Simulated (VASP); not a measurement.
# Vibrational modes of NbAs

NbAs (space group I4₁md, No. 109). The arrows show how the atoms move in two of the vibrations at the zone centre; half a period later all arrows turn round. Modes computed with LDA in VASP (10 × 10 × 10 k-points), at the computed lattice constants.

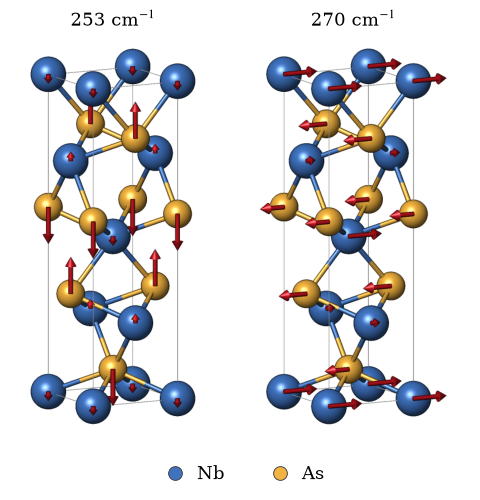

- The mode at 253 cm⁻¹: As has 92 % of the kinetic energy.
- The mode at 270 cm⁻¹ is twofold, so the motion can also point elsewhere; in it Nb has 52 % of the kinetic energy.

Cost of the run (VASP, DFPT phonons, LDA, NbAs, 4 atoms, k-mesh 10×10×10, cutoff 450 eV): 18 min of wall time on 8 MPI ranks of AMD EPYC 7R43 (Zen 3), shared host.
